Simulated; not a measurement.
# Bands by layer and vacuum level of the (111) face of rock-salt SnS (slab Sn5S6), part 2 of 3

Aim: the bands that angle-resolved photoemission would see on the (111) face of rock-salt SnS (slab Sn5S6), and the vacuum level.

DFT, PBEsol, plane-wave PAW, default files, scalar-relativistic (the session's first sound run).

So far, work function, upper face (eV): step 3 (relaxation) 5.70.

## (4) Bands by layer

The main run: bands along the zone's path, each state's share in the top and middle regions, the DOS and the planar potential.

input.yaml

```yaml
crystal:
  lattice:
    - [4.1012193309, 0.0, 0.0]
    - [2.0506096654, 3.551760127, 0.0]
    - [0.0, 0.0, 29.7431578065]
  atoms:
    - { symbol: S, position: [0.0, 0.0, 0.7634070836] }
    - { symbol: Sn, position: [0.6666666667, 0.6666666667, 0.7227900711] }
    - { symbol: S, position: [0.3333333333, 0.3333333333, 0.6600733041] }
    - { symbol: Sn, position: [0.0, 0.0, 0.612584937] }
    - { symbol: S, position: [0.6666666667, 0.6666666667, 0.556292469] }
    - { symbol: Sn, position: [0.3333333333, 0.3333333333, 0.5] }
    - { symbol: S, position: [0.0, 0.0, 0.443707531] }
    - { symbol: Sn, position: [0.6666666667, 0.6666666667, 0.387415063] }
    - { symbol: S, position: [0.3333333333, 0.3333333333, 0.3399266959] }
    - { symbol: Sn, position: [0.0, 0.0, 0.2772099289] }
    - { symbol: S, position: [0.6666666667, 0.6666666667, 0.2365929164] }
kpoints:
  mp_grid: { grid: [12, 12, 1] }
scf:
  occupations: { method: fermi_dirac, width: 0.05 }
  n_extra_bands: 15
hamiltonian:
  xc: pbesol
  pseudopotentials: { kind: paw }
output:
  forces: true
  write_potential: true
  volumetric_format: []
  efg: { contact_densities: true }
  dos:
    projected: true
    de: 0.05
    e_range: [-30, 12]
    method: { smearing: { sigma: 0.15, scheme: gaussian } }
  eigenstates:
    kpoints:
      - [-0.33333333, 0.33333333, 0.0]
      - [-0.375, 0.3125, 0.0]
      - [-0.41666667, 0.29166667, 0.0]
      - [-0.45833333, 0.27083333, 0.0]
      - [0.5, 0.25, 0.0]
      - [0.45833333, 0.22916667, 0.0]
      # [... 30 more points ...]
      - [-0.375, 0.25, 0.0]
      - [-0.35416667, 0.29166667, 0.0]
    e_range: [-8.0, 4.0]
    unfold:
      supercell_matrix: [[1, 0, 0], [0, 1, 0], [0, 0, 1]]
      layers:
        axis: 3
        edges: [0.102108, 0.308568, 0.428024, 0.571976, 0.691431, 0.897891]
```

Command:

```sh
$ dft run input.yaml --threads 2 --pin off --max-ram 6144MiB --backend cpu --events-out ev --progress --plain --runs-dir out
```

Numbers of over 12 decimals in the logs are rounded to 6 here.

Output:

```text
[...]
Sn: output.efg is read without spin–orbit coupling, which moves field gradients at and beside such atoms by some per cent and up to a factor of two; PAW files take it under magnetization.noncollinear and magnetization.spin_orbit
[...]
Crystal: 11 atoms, lattice volume = 433.255 Å³
Basis set: ecut = 420 eV, 8391 PW (Γ), exchange–correlation on 60×60×400 points (8 copies of the dense FFT grid, shifted against one another)
Bands: 68, of which v1, the nominal top of the filled ones, is band 53 counted from 1 (52 counted from 0)
Symmetry: 12 space group operations
[...]
k-points: 19 of 144
[...]
SCF iter   1: F=—  HF=-35062.428250 eV  |F-HF|=—  |Δ(HF+E_count)|=         —  Δρ=5.16e-3  dr2=4.75e-1  ethr=1.77e-3  ⟨swp⟩=7.8  Hψ=5758  notcnv=0  defer=59
[...]
SCF iter  11: F=-35062.360841 eV  HF=-35062.360841 eV  |F-HF|=7.57e-10  |Δ(HF+E_count)|=   5.70e-9  Δρ=6.00e-7  dr2=4.93e-9  ethr=9.43e-11  ⟨swp⟩=18.4  Hψ=10634  notcnv=0
SCF 1 converged in 11 iterations: F = -35062.360841 eV  dr2 = 4.93e-9
[...]
SCF converged after 11 iterations
Free energy (F): -35062.360841 eV
[...]
Internal energy: -35062.297463 eV  (E = F + TS)
E sigma→0 (E₀):  -35062.329152 eV
Entropy (-TS):   -0.063378 eV (-5.762 meV/atom)
Fermi energy:    2.679385 eV
[...]
--- Forces (eV/Å), atoms counted from 1 ---
  atom   1  S     -0.00000000    -0.00000000     0.00572230
  atom   2  Sn     0.00000000     0.00000000    -0.00869281
  atom   3  S     -0.00000000    -0.00000000     0.00269876
  atom   4  Sn     0.00000000     0.00000000    -0.04770733
  atom   5  S     -0.00000000    -0.00000000    -0.28756014
  atom   6  Sn    -0.00000000    -0.00000000     0.00000000
  atom   7  S      0.00000000     0.00000000     0.28756014
  atom   8  Sn    -0.00000000    -0.00000000     0.04770733
  atom   9  S      0.00000000     0.00000000    -0.00269876
  atom  10  Sn    -0.00000000    -0.00000000     0.00869281
  atom  11  S      0.00000000     0.00000000    -0.00572230
  max |Σ_I F_I| component: 2.20e-17 eV/Å
--- PAW observables at the nuclei: V_zz in 10²¹ V/m², potentials from the cell's mean, atoms counted from 1 ---
  atom   1  S  V_zz =    -6.676802   η = 0.0000   by run symmetry: allowed
            electrostatic potential = -1628.755263 V   contact ρ = 19704.920576 e/Å³
  atom   2  Sn V_zz =    +0.916930   η = 0.0000   by run symmetry: allowed
            electrostatic potential = -8164.684847 V   contact ρ = 1234653.483083 e/Å³
  atom   3  S  V_zz =    -4.007586   η = 0.0000   by run symmetry: allowed
            electrostatic potential = -1628.291306 V   contact ρ = 19705.124898 e/Å³
  atom   4  Sn V_zz =    +0.590518   η = 0.0000   by run symmetry: allowed
            electrostatic potential = -8164.554606 V   contact ρ = 1234678.915350 e/Å³
  atom   5  S  V_zz =    -1.659939   η = 0.0000   by run symmetry: allowed
            electrostatic potential = -1628.229222 V   contact ρ = 19705.146182 e/Å³
  atom   6  Sn V_zz =    -1.170319   η = 0.0000   by run symmetry: allowed
            electrostatic potential = -8164.435040 V   contact ρ = 1234694.393916 e/Å³
  atom   7  S  V_zz =    -1.659939   η = 0.0000   by run symmetry: allowed
            electrostatic potential = -1628.229222 V   contact ρ = 19705.146182 e/Å³
  atom   8  Sn V_zz =    +0.590518   η = 0.0000   by run symmetry: allowed
            electrostatic potential = -8164.554606 V   contact ρ = 1234678.915350 e/Å³
  atom   9  S  V_zz =    -4.007586   η = 0.0000   by run symmetry: allowed
            electrostatic potential = -1628.291306 V   contact ρ = 19705.124898 e/Å³
  atom  10  Sn V_zz =    +0.916930   η = 0.0000   by run symmetry: allowed
            electrostatic potential = -8164.684847 V   contact ρ = 1234653.483083 e/Å³
  atom  11  S  V_zz =    -6.676802   η = 0.0000   by run symmetry: allowed
            electrostatic potential = -1628.755263 V   contact ρ = 19704.920576 e/Å³
--- Band table (eV; the first three rows and the last of 19) ---
  k-point 0: bands = [... 49 lower, 1.3045, 1.7067, 2.1273, 2.3828, 2.5885, 2.8893, 4.2238, 4.3774, ... 11 higher]
  k-point 1: bands = [... 49 lower, 1.4377, 1.9257, 2.3207, 2.5655, 2.6495, 3.2524, 3.7482, 4.3405, ... 11 higher]
  k-point 2: bands = [... 49 lower, 1.6207, 1.8469, 2.1910, 2.5774, 2.7189, 3.7944, 4.2930, 4.6533, ... 11 higher]
  k-point 18: bands = [... 49 lower, 1.6586, 1.9465, 1.9465, 2.4685, 2.4685, 5.1423, 5.1423, 5.2095, ... 11 higher]
```

It took 63 s on 2 threads of Arm Neoverse V1, shared host; peak memory 1.2 GiB; 2.1 min of CPU time.

Numbers from this step:

```
zero of energy                                 : Fermi level
share of occupied states in no projected shell : 0.0037 of the occupied states in the window
DOS at the Fermi level                         : 7.419 states/eV/cell
```

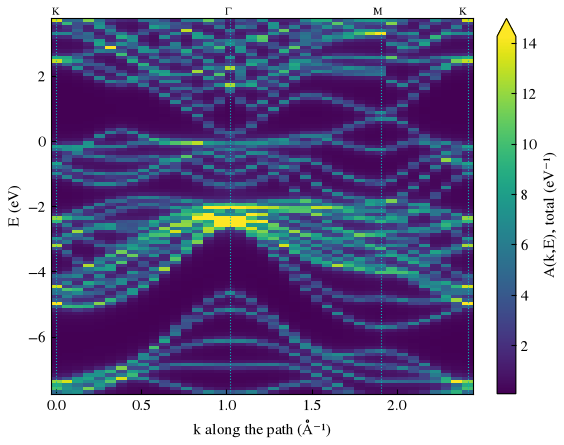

A(k,E), total over k along the path and E. Zero: Fermi level.

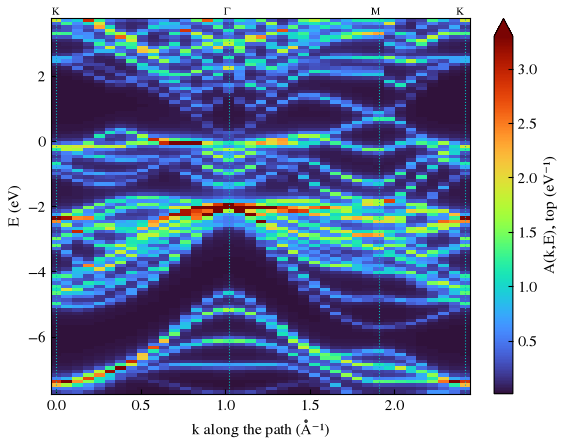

A(k,E), top over k along the path and E. Zero: Fermi level.

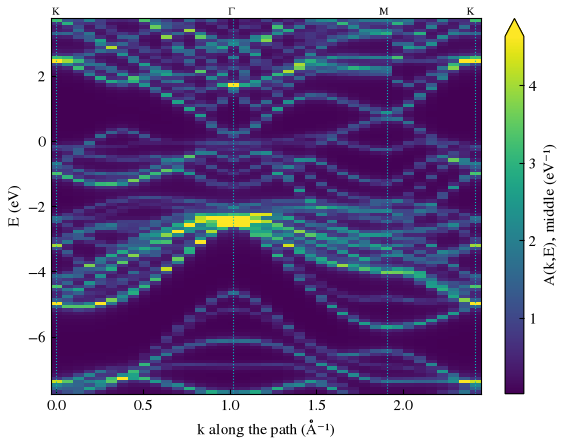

A(k,E), middle over k along the path and E. Zero: Fermi level.

Peaks of A(k,E) at the labelled points: for each region the eleven nearest the zero at most, each over 6 % of that point's highest, and the highest may be left out; weight and spread sum the levels within three half widths or 0.3 eV, so near peaks share levels. Peaks of the spectral function, the first 40 of 99 rows:

```csv
point,weight on,E (eV),A (1/eV),weight near the peak,rms spread of levels (eV)
K,total,-4.62,7.955,3,0.076
K,total,-4.46,13.48,4,0.161
K,total,-4.18,6.97,3,0.135
K,total,-3.22,13.15,3,0.1
K,total,-3,7.164,3,0.1
K,total,-2.4,15.35,3,0.03
K,total,-1.02,6.84,3,0.136
K,total,-0.74,12.83,3,0.136
K,total,-0.22,12.5,2,0
K,total,2.46,14.9,3,0.032
K,total,3.28,6.593,1,0
K,top,-4.46,1.264,0.766,0.198
K,top,-4.18,1.847,0.44,0.138
K,top,-3.22,1.506,0.444,0.106
K,top,-3,1.533,0.444,0.106
K,top,-2.4,5.122,0.927,0.026
K,top,-1.02,0.396,0.336,0.103
K,top,-0.74,1.832,0.336,0.103
K,top,-0.22,3.025,0.487,0
K,top,2.48,0.935,0.206,0.034
K,top,2.52,0.916,0.206,0.034
K,top,3.28,1.333,0.206,0
K,middle,-4.98,5.927,1.072,0.022
K,middle,-4.46,3.42,0.869,0.144
K,middle,-4.18,2.206,0.846,0.139
K,middle,-3.22,4.261,0.764,0.072
K,middle,-3,0.895,0.764,0.072
K,middle,-2.4,2.101,0.409,0.03
K,middle,-1.02,3.583,1.008,0.143
K,middle,-0.74,3.009,1.008,0.143
K,middle,-0.22,1.525,0.239,0
K,middle,2.46,6.53,1.238,0.029
K,middle,3.28,1.469,0.218,0
Γ,total,-2.34,17.62,8,0.086
Γ,total,-2.02,32.24,5,0.003
Γ,total,-1.38,6.764,1,0
Γ,total,-0.98,6.633,1,0
Γ,total,-0.56,6.742,2,0.128
Γ,total,-0.3,7.113,3,0.189
Γ,total,-0.1,6.895,2,0.103
```

The DOS has structure finer than the step of the table below, so its rows give means over 2 eV, whole bins alone (the curve runs from -23.5 to 3.88 eV). Peaks (eV: height): total -21.4: 125; S 3p -3.7: 6.32, -2.0: 9.51, -0.6: 3.36, 0.0: 4.17; Sn 5s -7.3: 4.28, -0.6: 1.39, 0.0: 2.09; Sn 5p -12.6: 1.66, -3.7: 2.53, -0.1: 1.26, 3.0: 5.16; S 3s -12.5: 9.60.

DOS against E, zero at the Fermi level; means over each step; values in states/eV/cell:

```csv
E (eV),total,S 3p,Sn 5s,Sn 5p,S 3s,Sn 4d
-22,24.8,0.0318,4.3e-4,0.00486,0.0199,24.8
-20,0.163,1.7e-4,0,2.4e-5,7.2e-5,0.162
-18,0,0,0,0,0,0
-16,0,0,0,0,0,0
-14,1.44,0.0189,0.198,0.232,0.992,0.00141
-12,4.56,0.0255,0.167,0.635,3.70,0.0206
-10,0,0,0,0,0,0
-8,2.84,0.953,1.68,0.0744,0.123,0.00227
-6,2.76,0.988,1.17,0.317,0.278,0.00202
-4,6.70,4.50,0.193,1.85,0.102,0.00932
-2,7.25,5.70,0.401,0.958,0.103,0.0150
0,3.58,1.94,0.901,0.564,0.0895,0.00322
2,4.78,0.762,0.131,3.25,0.368,0.00181
```

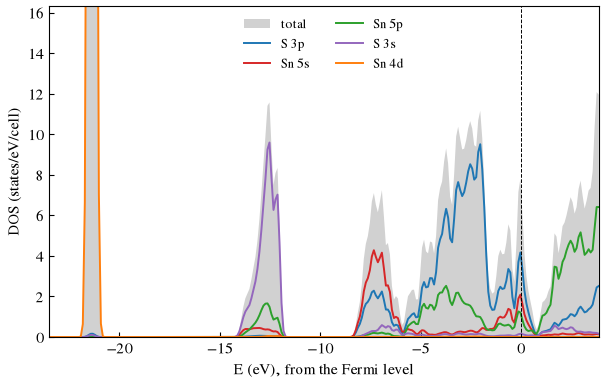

DOS, plotted against E. The peaks of deep states run off the scale.

Sums over each group's atoms; a table of it gives point samples, which can step over narrow peaks. The DOS of the group by E, zero at the Fermi level; 7 of 15 lines; values in states/eV:

```csv
E (eV),other layers: S 3p,other layers: S 3s,other layers: Sn 5s,other layers: Sn 5p,layer 1: S 3p,layer 3: S 3p,middle: Sn 5s
-15.0,0,0,0,0,0,0,0
-12.5,0.0265,6.29,0.195,0.778,0.0111,0.00836,0.0433
-10.0,0,0,0,0,0,0,0
-7.5,1.47,0.176,2.05,0.0996,0.156,0.386,1.01
-5.0,1.27,0.0642,0.141,0.729,0.125,0.393,0.0748
-2.5,5.46,0.0903,0.172,0.883,1.74,1.15,0.102
0.0,2.01,0.0962,1.04,0.620,1.07,0.439,0.0581
2.5,0.719,0.287,0.0851,2.67,0.217,0.160,0.0152
```

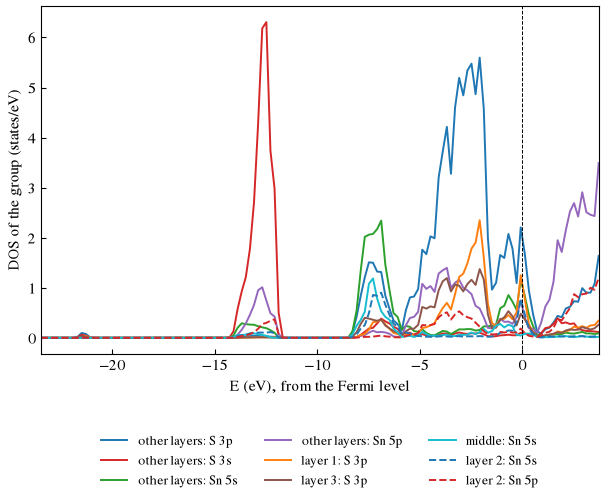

DOS of the group against E.

Simulated valence spectra by photon energy, shown to 13 eV, since a deeper line would dwarf them at some energies; the 100 % can be that line's tail at the edge; this run's widths, added to any smearing of the DOS itself: Gaussian 0.6 eV, Lorentzian 0.2 eV. Intensity against binding energy, zero at the Fermi level; values in % of the maximum within 13 eV:

```csv
binding energy (eV),21.2 eV,150 eV,1486.7 eV,5414.7 eV
0,22.8,24.8,14.3,16.5
2,88.8,90.1,31.5,18.7
4,48.0,37.2,25.1,20.2
6,7.75,11.1,13.5,18.3
8,6.43,7.42,14.5,24.7
10,0.309,0.968,1.66,1.50
12,-,64.1,65.9,58.2
```

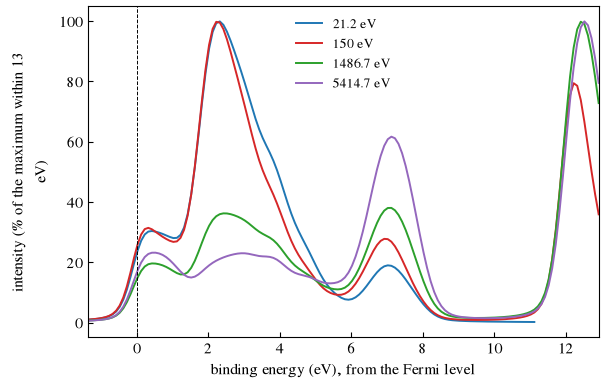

Intensity, plotted against binding energy.

Maxima picked by a test of local sharpness, so broad peaks and shoulders can be missing; peaks within 0.45 eV of a curve's cut are left out. Valence peaks, by row:

```csv
photon energy (eV),binding energy (eV),height (% of the maximum within 13 eV),main shell,its share (%)
21.2,7.05,19.01,S 3p,95.06
21.2,2.3,100,S 3p,93.81
21.2,0.4,30.4,S 3p,91.37
150,21.3,94.89,Sn 4d,98.57
150,12.25,79.77,S 3s,97.39
150,6.95,27.85,S 3p,61.79
150,2.25,100,S 3p,97.34
150,0.3,31.46,S 3p,90.53
1487,21.35,2213,Sn 4d,99.96
1487,12.45,100,S 3s,89.88
1487,7.1,38.14,Sn 5s,68.24
1487,2.45,36.26,S 3p,68.16
1487,0.45,19.65,Sn 5s,41.18
5415,21.35,920.9,Sn 4d,99.91
5415,12.55,100,S 3s,86.65
5415,7.15,61.71,Sn 5s,87.39
5415,2.95,23.01,Sn 5p,46.94
5415,0.5,23.22,Sn 5s,71.03
```

The planar mean, electrostatic potential oscillates, so the rows of the table below give means over windows of 2 Å about each position, cut where the curve ends. Its maxima inside the range that stand out by 2 % of the span (Å: eV): 8.3: -0.461, 9.2: -0.267, 11.6: -0.630, 12.5: -1.96, 14.0: -2.01, 14.9: -0.627, 15.8: -2.01, 17.3: -1.96, 18.1: -0.630, 20.5: -0.267, 21.4: -0.461. Its minima: 7.4: -6.09, 8.8: -1.82, 10.6: -4.61, 12.2: -2.36, 13.2: -3.87, 14.3: -2.50, 15.5: -2.50, 16.5: -3.87, 17.5: -2.36, 19.2: -4.61, 21.0: -1.82, 22.3: -6.09.

From the Fermi level. The planar mean, electrostatic potential by z; means over each step:

```csv
z (Å),"planar mean, electrostatic potential (eV)"
0,5.70
2,5.70
4,5.69
6,2.62
8,-2.94
10,-2.97
12,-2.03
14,-2.44
16,-2.77
18,-2.09
20,-2.68
22,-3.17
24,3.78
26,5.69
28,5.70
```

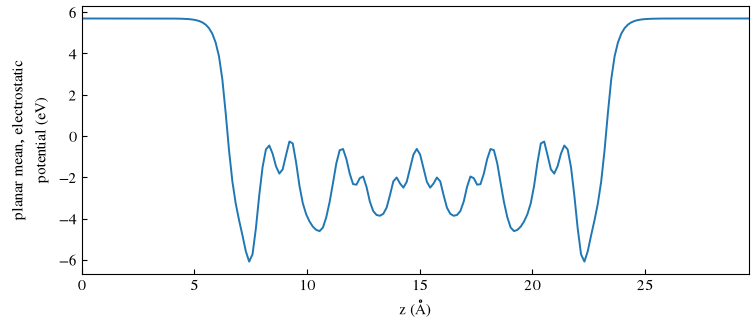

Planar mean, electrostatic potential against z.

The intensity has structure finer than the step of the table below, so its rows give means over 2 eV, whole bins alone (the curve runs from -23.5 to 1.38 eV). Peaks (eV: height): S K-beta -2.4: 99.9; S K-beta, E along x -7.2: 27.1, -2.6: 99.8; S K-beta, E along y -7.2: 27.1, -2.6: 99.8; S K-beta, E along z -2.0: 129; S L2,3 -12.5: 98.7.

Shapes are the site's partial DOS without matrix elements, which overweights lines from ligand s bands. Intensity against emission energy less the core level's binding energy, zero at the Fermi level; means over each step; values in % of the unpolarised maximum:

```csv
emission energy less the core level's binding energy (eV),S K-beta,"S K-beta, E along x","S K-beta, E along y","S K-beta, E along z","S L2,3"
-22,0.452,0.470,0.470,0.416,0.236
-20,0.237,0.242,0.242,0.226,0.0273
-18,0.199,0.198,0.198,0.199,0.0367
-16,0.273,0.271,0.271,0.276,0.104
-14,0.638,0.602,0.602,0.710,12.3
-12,0.952,0.871,0.871,1.11,42.3
-10,1.43,1.51,1.51,1.27,0.187
-8,13.7,15.3,15.3,10.6,1.53
-6,19.2,19.5,19.5,18.4,3.22
-4,61.9,65.9,65.9,53.9,1.21
-2,75.9,67.2,67.2,93.4,1.22
0,21.6,19.5,19.5,24.8,0.513
```

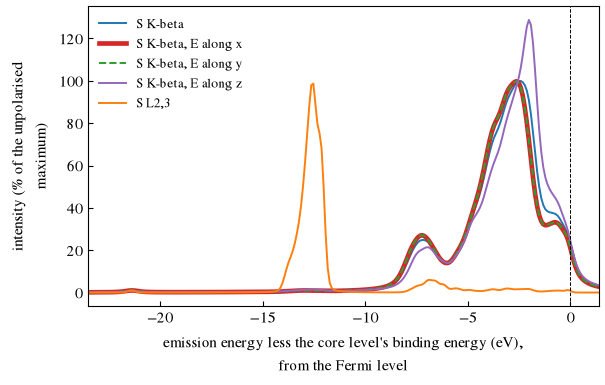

Intensity, plotted against emission energy less the core level's binding energy.

Window up to 3.9 eV. Shell moments, by row:

```csv
element,shell,occupied states an atom,centre of occupied part (eV),rms width of occupied part (eV),centre up to the window's top (eV),rms width up to the window's top (eV)
S,3s,1.788,-11.78,2.689,-10.55,4.727
S,3p,4.525,-3.306,2.112,-2.539,2.785
Sn,5s,1.769,-6.037,3.355,-5.327,3.864
Sn,5p,1.767,-5.22,4.019,-0.7022,4.768
Sn,4d,9.998,-21.34,0.7089,-21.34,0.7649
```

The spectra weight each projected shell by its atomic cross section (Dirac–Hartree–Slater) and angular factor, for unpolarised light with the analyser at 90° from the beam. Broadening, on top of any smearing of the DOS itself: a Gaussian of 0.6 eV and a Lorentzian of 0.2 eV plus 0 times the binding energy (full widths), Fermi edge at 20 K. Each atom is damped by exp[−depth/(λ cos θ)], θ = 75° from the normal, λ from the universal curve. Curves are cut 10 eV under the photon energy, above any shell that the free atom's threshold puts out of reach, or at the lower edge of the window: 11.2 eV at 21.2 eV, 23.6 eV at 150 eV, 23.6 eV at 1486.7 eV and 23.6 eV at 5414.7 eV. Dipole terms alone, which is rough above 3 keV; no background, satellites or final-state effects.

How the area divides among the shells (%):

```csv
shell,21.2 eV,150 eV,1486.7 eV,5414.7 eV
S 3s,0.0,22.5,6.2,11.8
S 3p,89.5,56.1,3.5,1.8
Sn 5s,0.1,3.1,2.8,11.6
Sn 5p,10.4,0.9,1.7,4.4
Sn 4d,0.0,17.3,85.9,70.3
```

Cross sections used, in Mb an electron:

```csv
shell,21.2 eV,150 eV,1486.7 eV,5414.7 eV
S 3s,-,0.067,9.8e-4,4.3e-5
S 3p,1.1,0.071,2.5e-4,3.5e-6
Sn 5s,0.0091,0.020,6.1e-4,5.4e-5
Sn 5p,0.64,0.0077,3.7e-4,2.2e-5
Sn 4d,-,0.036,0.0037,7.0e-5
```

Regions along c: top from 20.6 to 26.7 Å, middle from 12.7 to 17.0 Å.

States with weight above 0.08 nearest the zero at K of the zone, within the window kept, -7.9 to 3.7 eV (levels that the program groups as degenerate share a row):

```csv
E (eV),"weight, total","weight, top","weight, middle"
-3.22,2.00,0.22,0.66
-3.00,1.00,0.22,0.10
-2.46,1.00,0.19,0.14
-2.39,2.00,0.74,0.27
-1.02,1.00,0.05,0.55
-0.73,2.00,0.29,0.46
-0.21,2.00,0.49,0.24
2.46,2.00,0.11,0.92
2.53,1.00,0.10,0.32
3.27,1.00,0.21,0.22
```

States with weight above 0.08 nearest the zero at Γ of the zone, within the window kept, -7.9 to 3.7 eV (levels that the program groups as degenerate share a row):

```csv
E (eV),"weight, total","weight, top","weight, middle"
-2.03,2.00,0.97,0.01
-2.02,1.00,0.09,0.34
-1.38,1.00,0.22,0.17
-0.97,1.00,0.26,0.12
-0.55,1.00,0.28,0.21
-0.30,1.00,0.30,0.10
-0.09,1.00,0.18,0.15
0.21,1.00,0.06,0.39
1.54,1.00,0.07,0.29
1.70,2.00,0.09,0.86
```

States with weight above 0.08 nearest the zero at M of the zone, within the window kept, -7.9 to 3.7 eV (levels that the program groups as degenerate share a row):

```csv
E (eV),"weight, total","weight, top","weight, middle"
-2.41,1.00,0.27,0.10
-2.14,1.00,0.13,0.35
-1.91,1.00,0.30,0.10
-1.88,1.00,0.20,0.23
-1.27,1.00,0.25,0.20
-0.28,1.00,0.23,0.19
0.68,1.00,0.20,0.23
0.87,1.00,0.12,0.37
2.06,1.00,0.18,0.18
2.19,1.00,0.04,0.44
```

The largest force component on a free atom is 0.009 eV/Å, so the atoms are at rest for these settings too. At the Fermi level the DOS is 7.42 states/eV a cell, and on the broadened curves S 3p holds 54 % of the total there.

[end of part 2 of 3]

[Logs are printed without paths, hosts, clocks, repeated set-up lines and the standing remarks that a program may print on its own settings, such as how far it seeks lower states.]

[Hosts, paths, dates, database ids (printed as entryN), source tags and the programs' standing remarks are cut or masked in the printed files.]

[Maps of the electrostatic potential energy from the program leave out the sawtooth potential of an applied field or a dipole correction, so their vacuum need not be flat; work functions include it.]
